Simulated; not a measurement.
# CH$_{5}$F$_{2}$N: geometry relaxation

System: CH$_{5}$F$_{2}$N, SMILES N.FCF.
Method: RKS PBE-D4/def2-SVP.

Figures and captions count atoms from 1; the log counts them from 0 in places.

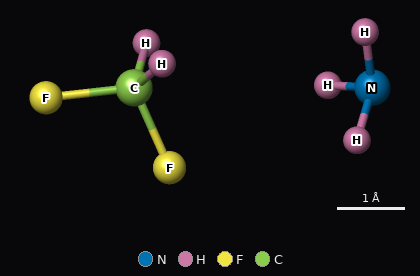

*The input geometry (ball-and-stick view, seen at a tilt).*

Bond lengths as drawn: C–F 1.34 to 1.35 Å, C–H 1.10 Å and H–N 1.01 Å.

## The input
```yaml
crystal:
  periodic: [false, false, false]
  atoms:
    - {symbol: N, position_ang: [-0.007800, -0.131100, -2.319300]}
    - {symbol: H, position_ang: [0.536900, 0.682400, -2.052400]}
    - {symbol: H, position_ang: [-0.961600, 0.011000, -2.006800]}
    - {symbol: H, position_ang: [0.362500, -0.930300, -1.820000]}
    - {symbol: F, position_ang: [-0.111100, -1.102100, 1.087800]}
    - {symbol: C, position_ang: [0.040100, 0.132600, 1.604600]}
    - {symbol: F, position_ang: [-0.361100, 0.105600, 2.887200]}
    - {symbol: H, position_ang: [1.104900, 0.401000, 1.569500]}
    - {symbol: H, position_ang: [-0.602700, 0.830900, 1.049500]}
basis:
  gaussian: {orbitals: def2-SVP}
hamiltonian: {xc: pbe, dispersion: d4}
relax: {f_tol: 0.03, max_steps: 250}
```

Machine: 4 threads of Arm Neoverse V1, 23 GiB of memory available, shared host.

Launch command:
```bash
dft run in.yaml --threads 4 --pin off --events-out ev --progress --plain --max-ram 9574MiB
```

## What the program printed
```
Functional definition: PBE
  name "PBE"
  cite "Perdew, Burke & Ernzerhof, Phys. Rev. Lett. 77, 3865 (1996) doi:10.1103/PhysRevLett.77.3865"
  parent pbe
  parameter kappa = 0.804
  parameter beta = 0.06672455060314922
  exchange = pbe_x(kappa = kappa, mu = beta*pi^2/3)
  correlation = pbe_c(beta = beta)
916 factors; their error is unknown
mean field evaluation 1: about -8019.2817 eV, gradient 6.3e1 eV
mean field evaluation 2: about -7995.7910 eV, gradient 1.1e2 eV
mean field evaluation 4: about -8027.0355 eV, gradient 7.0e0 eV
mean field evaluation 8: about -8027.1382 eV, gradient 1.7e-1 eV
mean field evaluation 16: about -8027.0873 eV, gradient 9.3e-5 eV
mean field -8027.08728814 eV, -294.9900168838 hartree, gradient 3.4e-5 eV, S^2 0.000000; 0 other end points of the search recorded, 0 dependent functions left out
the calculation of the forces begins
reference -8027.08731635 eV, -294.9900179208 hartree; 18, 18 occupied and 63, 63 virtual orbitals, 916 factors
relax step   1: F+E_penalty+E_count = -8027.15591825 eV  Δ(F+E_penalty+E_count) = +0.000e0 eV  max|allowed force component| = 8.489e-1 eV/Å  Δτ_max = 0.0000 Å  (27 SCF iters, accepted)
these checks for a lower state are left out or cut short: starts, cluster_reference, orbital_swaps, neighbouring_geometries, increment
916 factors; their error is unknown
mean field -8027.14696413 eV, -294.9922099362 hartree, gradient 5.5e-6 eV, S^2 0.000000; 0 other end points of the search recorded, 0 dependent functions left out
[... from here on the field's lines of each further geometry are left out, up to the last ...]
relax step   2: F+E_penalty+E_count = -8027.21910032 eV  Δ(F+E_penalty+E_count) = -6.318e-2 eV  max|allowed force component| = 2.690e-1 eV/Å  Δτ_max = 0.1929 Å  (29 SCF iters, accepted)
relax step   3: F+E_penalty+E_count = -8027.24278829 eV  Δ(F+E_penalty+E_count) = -2.369e-2 eV  max|allowed force component| = 4.014e-1 eV/Å  Δτ_max = 0.1983 Å  (28 SCF iters, accepted)
relax step   4: F+E_penalty+E_count = -8027.25871077 eV  Δ(F+E_penalty+E_count) = -1.592e-2 eV  max|allowed force component| = 2.918e-1 eV/Å  Δτ_max = 0.1933 Å  (26 SCF iters, accepted)
relax step   5: F+E_penalty+E_count = -8027.26947581 eV  Δ(F+E_penalty+E_count) = -1.077e-2 eV  max|allowed force component| = 3.534e-1 eV/Å  Δτ_max = 0.1654 Å  (33 SCF iters, accepted)
relax step   6: F+E_penalty+E_count = -8027.28304537 eV  Δ(F+E_penalty+E_count) = -1.357e-2 eV  max|allowed force component| = 4.166e-1 eV/Å  Δτ_max = 0.1954 Å  (33 SCF iters, accepted)
relax step   7: F+E_penalty+E_count = -8027.29942001 eV  Δ(F+E_penalty+E_count) = -1.637e-2 eV  max|allowed force component| = 2.930e-1 eV/Å  Δτ_max = 0.2000 Å  (33 SCF iters, accepted)
relax step   8: F+E_penalty+E_count = -8027.30499323 eV  Δ(F+E_penalty+E_count) = -5.573e-3 eV  max|allowed force component| = 1.441e-1 eV/Å  Δτ_max = 0.0896 Å  (28 SCF iters, accepted)
relax step   9: F+E_penalty+E_count = -8027.29778194 eV  Δ(F+E_penalty+E_count) = +7.211e-3 eV  max|allowed force component| = 4.677e-1 eV/Å  Δτ_max = 0.1696 Å  (33 SCF iters, rejected (line search))
relax step  10: F+E_penalty+E_count = -8027.30731075 eV  Δ(F+E_penalty+E_count) = -2.318e-3 eV  max|allowed force component| = 8.132e-2 eV/Å  Δτ_max = 0.0818 Å  (29 SCF iters, accepted)
relax step  11: F+E_penalty+E_count = -8027.30813916 eV  Δ(F+E_penalty+E_count) = -8.284e-4 eV  max|allowed force component| = 9.647e-2 eV/Å  Δτ_max = 0.0524 Å  (29 SCF iters, accepted)
relax step  12: F+E_penalty+E_count = -8027.30865961 eV  Δ(F+E_penalty+E_count) = -5.204e-4 eV  max|allowed force component| = 6.480e-2 eV/Å  Δτ_max = 0.0462 Å  (28 SCF iters, accepted)
relax step  13: F+E_penalty+E_count = -8027.30908595 eV  Δ(F+E_penalty+E_count) = -4.263e-4 eV  max|allowed force component| = 4.722e-2 eV/Å  Δτ_max = 0.0350 Å  (27 SCF iters, accepted)
the calculation of the forces begins
reference -8027.22951186 eV, -294.9952435091 hartree; 18, 18 occupied and 63, 63 virtual orbitals, 916 factors
relax step  14: F+E_penalty+E_count = -8027.30921762 eV  Δ(F+E_penalty+E_count) = -1.317e-4 eV  max|allowed force component| = 2.719e-2 eV/Å  Δτ_max = 0.0223 Å  (27 SCF iters, accepted)
916 factors; their error is unknown
mean field evaluation 128: about -8027.2295 eV, gradient 3.5e-3 eV
```

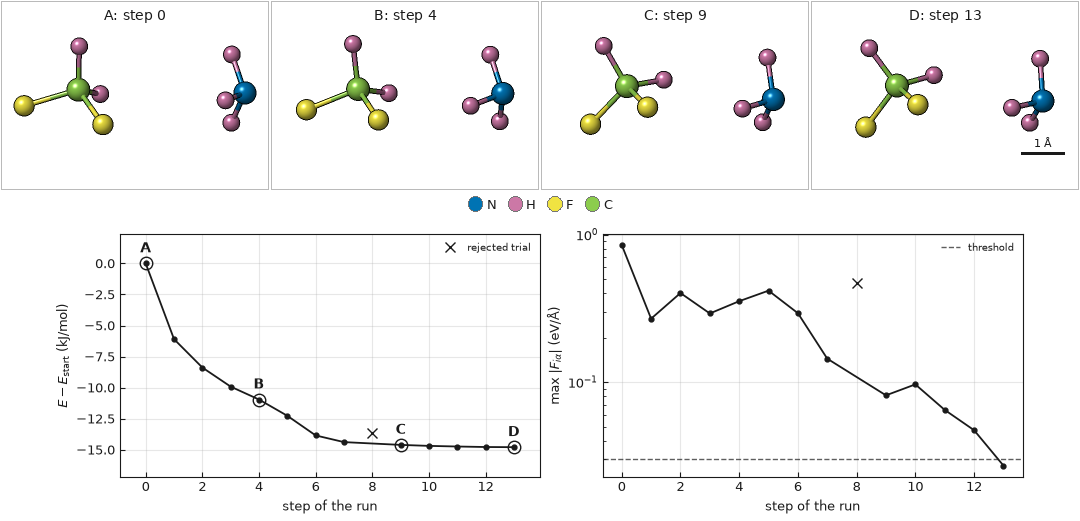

*Frames of the relaxation (ball-and-stick view, seen at a tilt) above the curves, on which the letters mark them (the first geometry is step 0 here and step 1 in the log).*

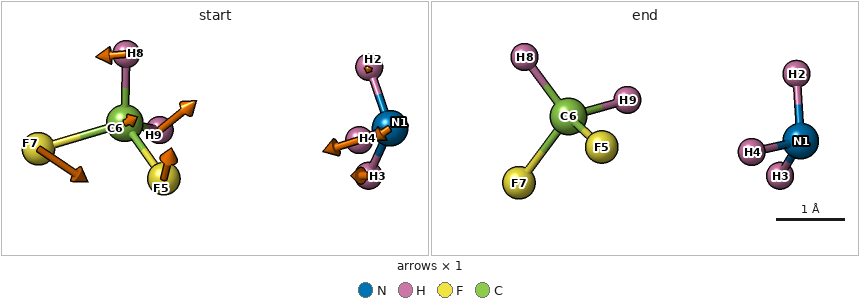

*Before (left) and after (right) the relaxation, at one scale (ball-and-stick view, seen at a tilt). The orange arrows give the displacements, at true length.*

Over 13 geometry steps the energy falls by 14.8 kJ/mol. Largest force component: 0.85 eV/Å at the start, 0.027 eV/Å at the end. The line search rejected the trial step at point 8 (counted from 0) and went back. The largest move after the best rigid fit is that of F7, 0.96 Å. By element the largest moves are F 0.96 Å, H 0.83 Å, N 0.35 Å, C 0.25 Å. Distances before and after: F5–C6 1.347 → 1.369 Å, C6–H8 1.099 → 1.114 Å, N1–H2 1.015 → 1.029 Å, C6–F7 1.344 → 1.357 Å. Among the angles that change: H2–N1–H3 108.2° → 105.7°. (Atoms are counted from 1 in the order of the input.)

```
mean field -8027.22948476 eV, -294.9952425134 hartree, gradient 2.5e-5 eV, S^2 0.000000; 1 other end points of the search recorded, 0 dependent functions left out
the calculation of the forces begins
reference -8027.22951186 eV, -294.9952435091 hartree; 18, 18 occupied and 63, 63 virtual orbitals, 916 factors
Total energy: -8027.30924471 eV, -294.9981736376 hartree
Atom 0 at    -0.246868    -0.175764    -2.025762 Å, force    -0.001960    -0.003568     0.027188 eV/Å
Atom 1 at     0.460556     0.571187    -2.019873 Å, force     0.000427    -0.001620    -0.000943 eV/Å
Atom 2 at    -1.124596     0.270216    -1.726014 Å, force     0.010526    -0.009529    -0.002592 eV/Å
Atom 3 at     0.015000    -0.818780    -1.265263 Å, force    -0.009152     0.014208    -0.019602 eV/Å
Atom 4 at     0.466806    -1.186482     0.973821 Å, force     0.004796    -0.003231    -0.000662 eV/Å
Atom 5 at     0.213440     0.090063     1.399150 Å, force     0.004968     0.010977    -0.011330 eV/Å
Atom 6 at    -0.911683     0.094770     2.157075 Å, force    -0.007666     0.002601     0.002640 eV/Å
Atom 7 at     1.074462     0.438028     2.015230 Å, force    -0.001623    -0.004883    -0.002393 eV/Å
Atom 8 at     0.052984     0.716762     0.491735 Å, force    -0.000317    -0.004955     0.007694 eV/Å
Dipole moment:     0.209672     0.406669     0.215725 e Å
```

## Trajectory as extended XYZ (Å, eV, eV/Å), 12 of the 14 frames kept, from step=1 to step=14
```
9
Properties=species:S:1:pos:R:3:forces:R:3 step=1 energy=-8027.15592
N    -0.0078   -0.1311   -2.3193    0.0505  -0.0555  -0.8489
H     0.5369    0.6824   -2.0524    0.2221   0.3873   0.2384
H    -0.9616    0.0110   -2.0068   -0.4681   0.0965   0.2863
H     0.3625   -0.9303   -1.8200    0.1802  -0.4145   0.4467
F    -0.1111   -1.1021    1.0878   -0.0267  -0.6701  -0.5008
C     0.0401    0.1326    1.6046   -0.1246  -0.1238   0.1089
F    -0.3611    0.1056    2.8872   -0.1776   0.1312   0.7393
H     1.1049    0.4010    1.5695    0.5166   0.2540  -0.1002
H    -0.6027    0.8309    1.0495   -0.1726   0.3949  -0.3696
9
Properties=species:S:1:pos:R:3:forces:R:3 step=2 energy=-8027.21910
N    -0.0043   -0.1471   -2.2379    0.1324  -0.2419  -0.2388
H     0.5321    0.6978   -2.0180    0.0323   0.0797   0.1259
H    -0.9728    0.0294   -1.9567   -0.1036   0.0344   0.1452
H     0.3492   -0.8990   -1.6301   -0.0804   0.1461   0.0779
F    -0.0977   -1.1209    1.0001   -0.0071  -0.2690  -0.1762
C     0.0419    0.1164    1.5389   -0.0095   0.0959   0.0139
F    -0.3757    0.0921    2.8259   -0.0685   0.0149   0.2033
H     1.1150    0.4011    1.5122    0.1532   0.0532  -0.0250
H    -0.5875    0.8302    0.9657   -0.0487   0.0868  -0.1263
9
Properties=species:S:1:pos:R:3:forces:R:3 step=3 energy=-8027.24279
N     0.0000   -0.1666   -2.1697    0.1421  -0.3236   0.2899
H     0.5247    0.7021   -1.9930   -0.0260  -0.0447   0.0516
H    -0.9804    0.0486   -1.9366    0.0642  -0.0141   0.0403
H     0.3136   -0.8446   -1.4427   -0.2035   0.4014  -0.3102
F    -0.0692   -1.1395    0.9344    0.0120  -0.0574  -0.0072
C     0.0503    0.1042    1.4810    0.0200   0.1293   0.0298
F    -0.3973    0.0801    2.7633   -0.0038  -0.0197  -0.0739
H     1.1270    0.3985    1.4776   -0.0253  -0.0280  -0.0056
H    -0.5686    0.8171    0.8859    0.0202  -0.0433  -0.0149
9
Properties=species:S:1:pos:R:3:forces:R:3 step=5 energy=-8027.26948
N    -0.0164   -0.1381   -2.0325   -0.1760  -0.0664   0.2712
H     0.5168    0.7090   -1.7834   -0.0627  -0.0577  -0.0328
H    -1.0134    0.1353   -1.9719    0.2355  -0.0186  -0.0296
H     0.1233   -0.7934   -1.2422   -0.0185   0.1398  -0.2408
F     0.1190   -1.2393    0.9617   -0.0347   0.2616   0.1138
C     0.1005    0.0710    1.3767   -0.1359   0.0662   0.1147
F    -0.5115    0.1578    2.5939    0.1350  -0.0849  -0.3534
H     1.1571    0.4242    1.4750   -0.1224  -0.0322  -0.0130
H    -0.4754    0.6735    0.6227    0.1796  -0.2078   0.1698
9
Properties=species:S:1:pos:R:3:forces:R:3 step=6 energy=-8027.28305
N    -0.0777   -0.1348   -2.0016    0.0269   0.1296  -0.1496
H     0.5265    0.6612   -1.7580    0.0513  -0.0359  -0.0092
H    -1.0348    0.2340   -1.9555   -0.1032  -0.0178   0.0112
H     0.0078   -0.8067   -1.2320    0.0147  -0.0938   0.0922
F     0.2742   -1.2474    1.0047    0.0007  -0.0869   0.0868
C     0.1333    0.0633    1.3747    0.2702   0.1474  -0.4166
F    -0.6382    0.1535    2.4744   -0.1582  -0.0250   0.1860
H     1.1450    0.4856    1.5804    0.0084  -0.0551   0.1341
H    -0.3360    0.5913    0.5130   -0.1108   0.0375   0.0651
9
Properties=species:S:1:pos:R:3:forces:R:3 step=7 energy=-8027.29942
N    -0.1398   -0.1515   -2.0567   -0.0076  -0.0065   0.0259
H     0.5236    0.6117   -1.8662   -0.0143   0.0034  -0.0192
H    -1.0764    0.2503   -1.9159    0.0017   0.0216  -0.0015
H    -0.0118   -0.8282   -1.2923    0.0142  -0.0189   0.0058
F     0.3510   -1.2159    1.0063    0.0389   0.0710  -0.0725
C     0.1706    0.0817    1.4014   -0.1136  -0.0471   0.2930
F    -0.7419    0.1102    2.4130    0.0926   0.0485  -0.1581
H     1.1409    0.4830    1.7803   -0.0314  -0.0322  -0.0494
H    -0.2160    0.6586    0.5302    0.0196  -0.0398  -0.0241
9
Properties=species:S:1:pos:R:3:forces:R:3 step=8 energy=-8027.30499
N    -0.1712   -0.1622   -2.0480   -0.0027   0.0199   0.0074
H     0.5030    0.6063   -1.9312   -0.0074  -0.0042  -0.0108
H    -1.0959    0.2487   -1.8611    0.0051  -0.0007   0.0042
H     0.0084   -0.8126   -1.2713   -0.0013  -0.0172   0.0060
F     0.3761   -1.2080    0.9931    0.0207  -0.0226   0.0104
C     0.1825    0.0817    1.4084   -0.0829   0.0715  -0.1441
F    -0.7984    0.1122    2.3435   -0.0017  -0.0106   0.0356
H     1.1313    0.4611    1.8510    0.0154  -0.0021   0.0341
H    -0.1358    0.6729    0.5156    0.0548  -0.0340   0.0573
9
Properties=species:S:1:pos:R:3:forces:R:3 step=9 energy=-8027.29778 accepted=F
N    -0.2288   -0.1694   -2.0242   -0.0462   0.1576   0.1633
H     0.4819    0.5806   -1.9831   -0.1746  -0.1268  -0.0142
H    -1.1231    0.2697   -1.7410    0.2550  -0.0910  -0.0739
H     0.0136   -0.8225   -1.2627   -0.0380   0.0592  -0.0874
F     0.4471   -1.1950    0.9723   -0.0659   0.0954   0.1038
C     0.2037    0.0875    1.3929   -0.0564   0.1478   0.0965
F    -0.8990    0.1020    2.2074    0.4677  -0.0181  -0.3411
H     1.1023    0.4498    1.9685   -0.3581  -0.1053  -0.1585
H     0.0024    0.6972    0.4701    0.0166  -0.1187   0.3114
9
Properties=species:S:1:pos:R:3:forces:R:3 step=10 energy=-8027.30731
N    -0.2010   -0.1656   -2.0403   -0.0170   0.0215   0.0556
H     0.4932    0.5902   -1.9557   -0.0307  -0.0183  -0.0130
H    -1.1077    0.2600   -1.7990    0.0534  -0.0171  -0.0145
H     0.0095   -0.8244   -1.2770   -0.0105   0.0158  -0.0261
F     0.4127   -1.1975    0.9801   -0.0094   0.0082   0.0246
C     0.1927    0.0868    1.4014   -0.0161   0.0379   0.0234
F    -0.8462    0.1044    2.2776    0.0813  -0.0126  -0.0758
H     1.1138    0.4561    1.9133   -0.0642  -0.0203  -0.0220
H    -0.0669    0.6900    0.4995    0.0131  -0.0151   0.0477
9
Properties=species:S:1:pos:R:3:forces:R:3 step=12 energy=-8027.30866
N    -0.2354   -0.1699   -2.0317    0.0195   0.0208   0.0457
H     0.4744    0.5754   -1.9901   -0.0414  -0.0377  -0.0049
H    -1.1180    0.2685   -1.7332    0.0311  -0.0125  -0.0120
H     0.0120   -0.8361   -1.2857   -0.0117   0.0356  -0.0240
F     0.4517   -1.1860    0.9713   -0.0028   0.0121   0.0173
C     0.2069    0.0919    1.3985   -0.0202   0.0057   0.0175
F    -0.8956    0.0971    2.1929    0.0648   0.0025  -0.0572
H     1.0863    0.4461    1.9864   -0.0347  -0.0145  -0.0179
H     0.0179    0.7129    0.4918   -0.0046  -0.0119   0.0354
9
Properties=species:S:1:pos:R:3:forces:R:3 step=13 energy=-8027.30909
N    -0.2413   -0.1723   -2.0193   -0.0096  -0.0130   0.0472
H     0.4649    0.5755   -1.9984    0.0010  -0.0035  -0.0051
H    -1.1238    0.2709   -1.7284    0.0242  -0.0182  -0.0066
H     0.0114   -0.8206   -1.2592   -0.0162   0.0318  -0.0437
F     0.4643   -1.1905    0.9742    0.0052  -0.0072  -0.0032
C     0.2117    0.0885    1.3921    0.0129   0.0302  -0.0081
F    -0.9067    0.0967    2.1597   -0.0149   0.0012   0.0040
H     1.0770    0.4433    1.9984   -0.0026  -0.0086  -0.0051
H     0.0426    0.7084    0.4811    0.0001  -0.0128   0.0205
9
Properties=species:S:1:pos:R:3:forces:R:3 step=14 energy=-8027.30922
N    -0.2469   -0.1758   -2.0258   -0.0020  -0.0036   0.0272
H     0.4606    0.5712   -2.0199    0.0004  -0.0016  -0.0009
H    -1.1246    0.2702   -1.7260    0.0105  -0.0095  -0.0026
H     0.0150   -0.8188   -1.2653   -0.0092   0.0142  -0.0196
F     0.4668   -1.1865    0.9738    0.0048  -0.0032  -0.0007
C     0.2134    0.0901    1.3991    0.0050   0.0110  -0.0113
F    -0.9117    0.0948    2.1571   -0.0077   0.0026   0.0026
H     1.0745    0.4380    2.0152   -0.0016  -0.0049  -0.0024
H     0.0530    0.7168    0.4917   -0.0003  -0.0050   0.0077
```

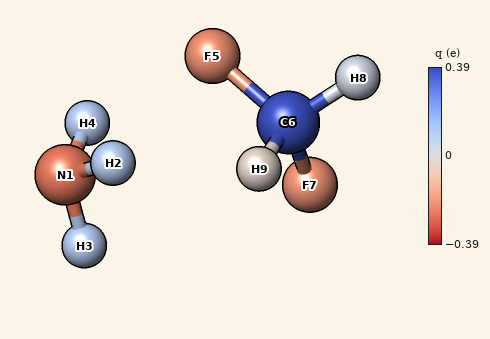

*Mulliken charges, as the colour of each atom (ball-and-stick view, seen at a tilt; atoms are numbered from 1 in the order of the input; Mulliken charges depend strongly on the basis).*

By element: N −0.25, H −0.03 to +0.09, F −0.21 to −0.20 and C +0.38 e.

## Summary

- outcome: converged
- total energy: −8027.3092 eV
- mean-field energy: −8027.2295 eV
- dispersion energy: −0.0797 eV
- SCF solution under orbital rotations: stable
- largest force (length of the vector) at the end: 0.027 eV/Å
- dipole moment: 2.43 D
- wall time: 9.5 s (CPU time 32 s)
- peak memory: 0.13 GiB
